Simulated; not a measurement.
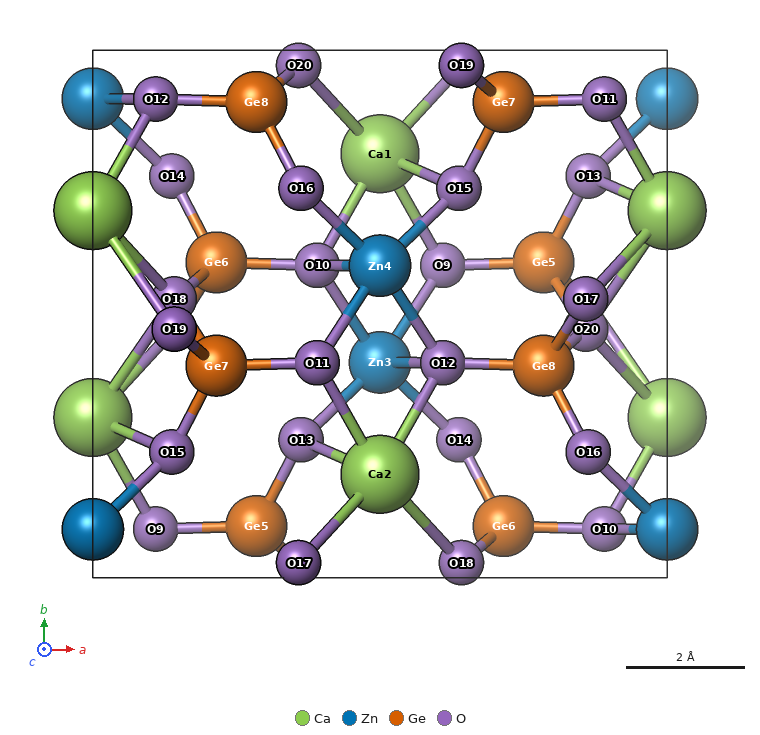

Fig. 1: The structure (ball-and-stick view of the cell 2 times as large as that of the calculation, set on its symmetry axes, along the c axis; atoms are numbered from 1 in the order of the input).

Field-gradient calculation, with input and output: CaZnGe$_{2}$O$_{6}$ (part 1 of 2)

CaZnGe$_{2}$O$_{6}$ (C2/c, 20 atoms in the cell), computed with DFT, PBE, plane waves, PAW, spin-polarised.

The structure derives from an entry of the Crystallography Open Database. Figures and captions count atoms from 1; the log counts them from 0 in places.

**What the program printed**
```
Engine: dft, x86_64-unknown-linux-gnu
Pseudopotentials: kind: paw
Pseudopotential: Ca, paw, valence charge 10, recommended cutoff 420 eV (normal), Ca.paw
Pseudopotential: Zn, paw, valence charge 12, recommended cutoff 420 eV (normal), Zn.paw
Pseudopotential: Ge, paw, valence charge 14, recommended cutoff 420 eV (normal), Ge.paw
Pseudopotential: O, paw, valence charge 6, recommended cutoff 420 eV (normal), O.paw
Functional definition: PBE
  parameter kappa = 0.804
  parameter beta = 0.06672455060314922
  exchange = pbe_x(kappa = kappa, mu = beta*pi^2/3)
  correlation = pbe_c(beta = beta)
Crystal: 20 atoms, lattice volume = 240.296 Å³
Basis set: ecut = 420 eV, 4691 PW (Γ), exchange–correlation on 96×96×80 points (8 copies of the dense FFT grid, shifted against one another)
Bands: 106, of which v1, the nominal top of the filled ones, is band 86 counted from 1 (85 counted from 0)
Symmetry: 4 space group operations
Space group: C2/c (ITA 15), of the structure as read, at distance tolerance 6.2e-5 Å
k-points: 14 of 36
Non-local potential: Ca, projectors of the file, l = 0: 3, l = 1: 2, l = 2: 2
Non-local potential: Zn, projectors of the file, l = 0: 2, l = 1: 2, l = 2: 3, l = 3: 1
Non-local potential: Ge, projectors of the file, l = 0: 2, l = 1: 2, l = 2: 3, l = 3: 1
Non-local potential: O, projectors of the file, l = 0: 2, l = 1: 2, l = 2: 1
PAW form: soft (Blöchl's): semilocal exchange-correlation on the pseudo side does not see the compensation charge
PAW one-centre angular grid: Ca, 110 points (default); XC on 64 Gauss nodes
PAW one-centre angular grid: Zn, 590 points (default); XC on 64 Gauss nodes
PAW one-centre angular grid: Ge, 590 points (default); XC on 64 Gauss nodes
PAW one-centre angular grid: O, 110 points (default); XC on 64 Gauss nodes
Initial density: superposition of atomic densities (chi_scale 0.1, normalization cell, long waves kept (reshape's long-wave potential 0.03 eV rms))
Initial wavefunctions: pseudopotential atomic-orbital guess
Functional: x = pbe(κ = 0.804, μ = 0.2195149727645171), c = pbe(β = 0.06672455060314922)
SCF iter   1: F=—  HF=-34276.567109 eV  |F-HF|=—  |Δ(HF+E_count)|=         —  Δρ=4.67e-2 (↑4.67e-2 ↓4.67e-2)  dr2=2.02e1  dr2_m=0.00e0  M=0.000 μB ∫|m|=0.000 μB  β_m=0.30  ethr=3.10e-3  ⟨swp⟩=8.1  Hψ=6497  notcnv=0  defer=31
preconditioner: auto → Resta (q_TF=auto, 2.580 Å⁻¹)  ε∞=4.0  [insulator: Δε(μ)=3.420 eV  Ē_g=17.802 eV  σ=0.020 eV  W_gap=1.00  n_scr=70 (ndim 8)  ℏωp=31.0 eV  f_vac=0.000  D(μ)=0.00/eV (n_scr^D=0)  ε∞_Penn≈4.0]
spin=Collinear: Resta preconditioning applied to the charge; magnetization (m = ρ↑ − ρ↓) channel mixes plain (no charge-response kernel on spin).
SCF iter   2: F=—  HF=-34272.450192 eV  |F-HF|=—  |Δ(HF+E_count)|=    4.12e0  Δρ=2.99e-2 (↑2.99e-2 ↓2.99e-2)  dr2=8.79e0  dr2_m=0.00e0  M=0.000 μB ∫|m|=0.000 μB  β_m=0.54  ethr=3.10e-3  ⟨swp⟩=3.0  Hψ=2934  notcnv=0  defer=173
SCF iter   3: F=—  HF=-34269.630894 eV  |F-HF|=—  |Δ(HF+E_count)|=    2.82e0  Δρ=8.31e-3 (↑8.29e-3 ↓8.31e-3)  dr2=6.52e-1  dr2_m=2.21e-4  M=0.056 μB ∫|m|=0.056 μB  ethr=3.10e-3  ⟨swp⟩=3.0  Hψ=3063  notcnv=0  defer=190
Mixer restart at iter 3: flushing history
SCF iter   4: F=—  HF=-34269.709283 eV  |F-HF|=—  |Δ(HF+E_count)|=         —  Δρ=8.40e-3 (↑8.39e-3 ↓8.40e-3)  dr2=6.66e-1  dr2_m=1.74e-4  M=0.000 μB ∫|m|=0.006 μB  β_m=0.54  ethr=3.79e-4  ⟨swp⟩=2.9  Hψ=4632  notcnv=0  defer=279
Mixer restart at iter 4: flushing history
SCF iter   5: F=—  HF=-34269.607694 eV  |F-HF|=—  |Δ(HF+E_count)|=         —  Δρ=4.43e-3 (↑4.43e-3 ↓4.43e-3)  dr2=2.09e-1  dr2_m=0.00e0  M=0.000 μB ∫|m|=0.000 μB  β_m=0.54  ethr=3.79e-4  ⟨swp⟩=5.6  Hψ=3931  notcnv=0  defer=94
SCF iter   6: F=—  HF=-34269.593134 eV  |F-HF|=—  |Δ(HF+E_count)|=   1.46e-2  Δρ=2.66e-3 (↑2.66e-3 ↓2.66e-3)  dr2=8.21e-2  dr2_m=0.00e0  M=0.000 μB ∫|m|=0.000 μB  β_m=0.76  ethr=1.21e-4  ⟨swp⟩=2.0  Hψ=2327  notcnv=0  defer=202
SCF iter   7: F=—  HF=-34269.611388 eV  |F-HF|=—  |Δ(HF+E_count)|=   1.83e-2  Δρ=2.14e-3 (↑2.14e-3 ↓2.14e-3)  dr2=2.75e-2  dr2_m=0.00e0  M=0.000 μB ∫|m|=0.000 μB  β_m=0.63  ethr=4.78e-5  ⟨swp⟩=2.6  Hψ=1977  notcnv=0  defer=202
SCF iter   8: F=—  HF=-34269.599009 eV  |F-HF|=—  |Δ(HF+E_count)|=   1.24e-2  Δρ=3.24e-4 (↑3.24e-4 ↓3.24e-4)  dr2=7.46e-4  dr2_m=0.00e0  M=0.000 μB ∫|m|=0.000 μB  β_m=0.82  ethr=1.60e-5  ⟨swp⟩=2.0  Hψ=2394  notcnv=0  defer=202
SCF iter   9: F=—  HF=-34269.599858 eV  |F-HF|=—  |Δ(HF+E_count)|=   8.50e-4  Δρ=1.85e-4 (↑1.85e-4 ↓1.85e-4)  dr2=2.72e-4  dr2_m=0.00e0  M=0.000 μB ∫|m|=0.000 μB  β_m=0.75  ethr=4.33e-7  ⟨swp⟩=2.0  Hψ=2501  notcnv=0  defer=202
SCF iter  10: F=—  HF=-34269.599863 eV  |F-HF|=—  |Δ(HF+E_count)|=   5.17e-6  Δρ=6.19e-5 (↑6.19e-5 ↓6.19e-5)  dr2=3.29e-5  dr2_m=0.00e0  M=0.000 μB ∫|m|=0.000 μB  β_m=0.81  ethr=1.58e-7  ⟨swp⟩=2.0  Hψ=2079  notcnv=0  defer=202
SCF iter  11: F=—  HF=-34269.599714 eV  |F-HF|=—  |Δ(HF+E_count)|=   1.50e-4  Δρ=1.68e-5 (↑1.68e-5 ↓1.68e-5)  dr2=2.69e-6  dr2_m=0.00e0  M=0.000 μB ∫|m|=0.000 μB  β_m=0.87  ethr=1.91e-8  ⟨swp⟩=2.0  Hψ=1926  notcnv=0  defer=202
SCF iter  12: F=—  HF=-34269.599716 eV  |F-HF|=—  |Δ(HF+E_count)|=   1.99e-6  Δρ=9.24e-6 (↑9.24e-6 ↓9.24e-6)  dr2=6.21e-7  dr2_m=0.00e0  M=0.000 μB ∫|m|=0.000 μB  β_m=0.77  ethr=1.56e-9  ⟨swp⟩=2.0  Hψ=2178  notcnv=0  defer=202
SCF iter  13: F=-34269.599716 eV  HF=-34269.599716 eV  |F-HF|=1.95e-8  |Δ(HF+E_count)|=   8.13e-9  Δρ=2.43e-6 (↑2.43e-6 ↓2.43e-6)  dr2=4.37e-8  dr2_m=0.00e0  M=0.000 μB ∫|m|=0.000 μB  ethr=5.81e-11  ⟨swp⟩=8.9  Hψ=7063  notcnv=0
SCF 1 converged in 13 iterations: F = -34269.599716 eV  dr2 = 4.37e-8
  greatest PAW one-centre occupation: 0.999 electrons in one spin orbital (limit 2), on the Ge atom at site 6 (counted from 0), in its partial waves of l = 2
```

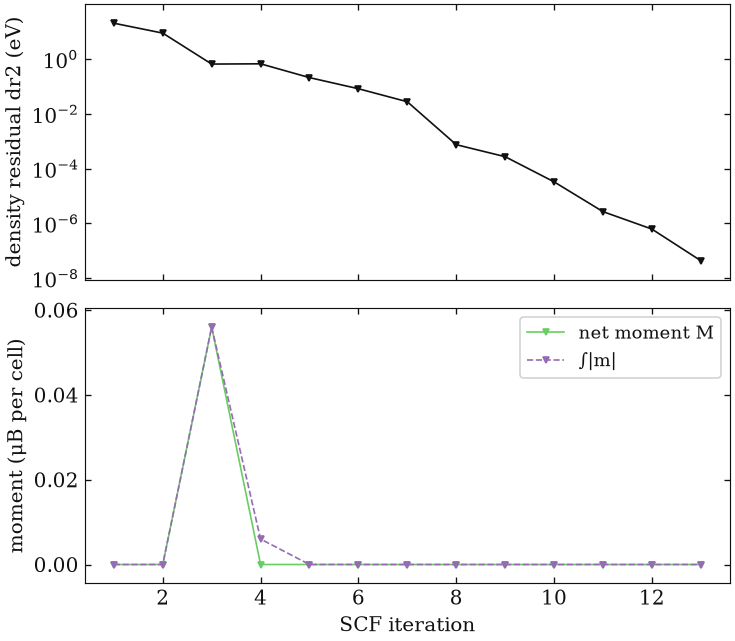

Fig. 2: Convergence of the self-consistent field: density residual dr2 and magnetic moment against the SCF iteration. The residual falls almost steadily, with no more than small rises. The net moment stays at 0.0 μB per cell, and ∫|m| falls to zero.

```
SCF converged after 13 iterations
Magnetization: 0.0000 μB (86.0000 up, 86.0000 down)
Absolute magnetization: 0.0000 μB (∫|ρ↑−ρ↓|)
Spin contamination: 0.0000 ħ² per cell (⟨S²⟩ above its minimum at these occupations)
Per-site moments (μB) at R_I (Å): [(0.0, 0.9770561928463433), (0.0, 0.9770561928463433), (0.0, 0.8563770930908953), (0.0, 0.8563770930908953), (0.0, 0.7064691176400845), (0.0, 0.7064691176400845), (0.0, 0.7064691176400845), (0.0, 0.7064691176400845), (0.0, 0.7099979833209971), (0.0, 0.7099979833209975), (0.0, 0.7099979833209975), (0.0, 0.7099979833209971), (0.0, 0.7064691176400845), (0.0, 0.7064691176400845), (0.0, 0.7064691176400845), (0.0, 0.7064691176400845), (0.0, 0.737810485364962), (0.0, 0.7378104853649614), (0.0, 0.7378104853649614), (0.0, 0.737810485364962)]
Free energy (F): -34269.599716 eV
Harris-Foulkes:  -34269.599716 eV  (|F-HF|=1.95e-8)
Internal energy: -34269.599716 eV  (E = F + TS)
E sigma→0 (E₀):  -34269.599716 eV
Fermi energy:    8.543754 eV
--- Per-component energies (eV) ---
  E_band       = -799.524671
  E_kinetic    = 3379.426001
  E_local      = -18652.856229  (includes V_loc(G=0)·N_el)
  E_nonlocal   = 3651.611986
  E_hartree    = 7662.219635
  E_xc         = -1734.714951
  E_vxc        = -1833.758493  (∫ρ·V_xc dr)
  E_paw        = -15389.489910  (= ΣΔE_a)
  E_vpaw       = -2668.418691  (= ΣTr[D̂ρ^β])
  E_aug_tail   = 0.029756  (compensation charges beyond the density's cutoff)
  E_ewald      = -13185.826003
  E_smearing   = -0.000000  (= −TS)
  E_closure    = 0.000000  (closes the sum)
  Σ components = -34269.599716   (vs F -34269.599716, Δ=0.00e0)
--- Forces (eV/Å), atoms counted from 1 ---
  atom   1  Ca     0.00000000    -0.04874587     0.00000000
  atom   2  Ca     0.00000000     0.04874587     0.00000000
  atom   3  Zn     0.00000000    -0.03269907     0.00000000
  atom   4  Zn     0.00000000     0.03269907     0.00000000
  atom   5  Ge    -0.01902976     0.00435363    -0.07895994
  atom   6  Ge     0.01902976     0.00435363     0.07895994
  atom   7  Ge     0.01902976    -0.00435363     0.07895994
  atom   8  Ge    -0.01902976    -0.00435363    -0.07895994
  atom   9  O     -0.72416744     0.01790925    -0.16332308
  atom  10  O      0.72416744     0.01790925     0.16332308
  atom  11  O      0.72416744    -0.01790925     0.16332308
  atom  12  O     -0.72416744    -0.01790925    -0.16332308
  atom  13  O      0.20761187     0.53356854     0.32673800
  atom  14  O     -0.20761187     0.53356854    -0.32673800
  atom  15  O     -0.20761187    -0.53356854    -0.32673800
  atom  16  O      0.20761187    -0.53356854     0.32673800
  atom  17  O      0.50103416     0.16685019     0.02639778
  atom  18  O     -0.50103416     0.16685019    -0.02639778
  atom  19  O     -0.50103416    -0.16685019    -0.02639778
  atom  20  O      0.50103416    -0.16685019     0.02639778
  max |Σ_I F_I| component: 1.11e-16 eV/Å
--- Stress (GPa, compression-positive) ---
        7.462388       0.000000       0.387046
        0.000000       6.025770       0.000000
        0.387046       0.000000       5.958987
  P = ⅓ Tr σ = 6.4824 GPa (64.824 kbar)
```

Time and hardware: the run behind this (20 atoms in its input) needed 46 s of wall time on one thread of Intel Xeon Platinum 8259CL (Skylake/Cascade Lake). Launch command: `dft run input.yaml --threads 1 --pin off --max-ram 3072MiB --backend cpu --events-out ev --progress --plain --runs-dir out`. The host was shared, and the program was a development build.
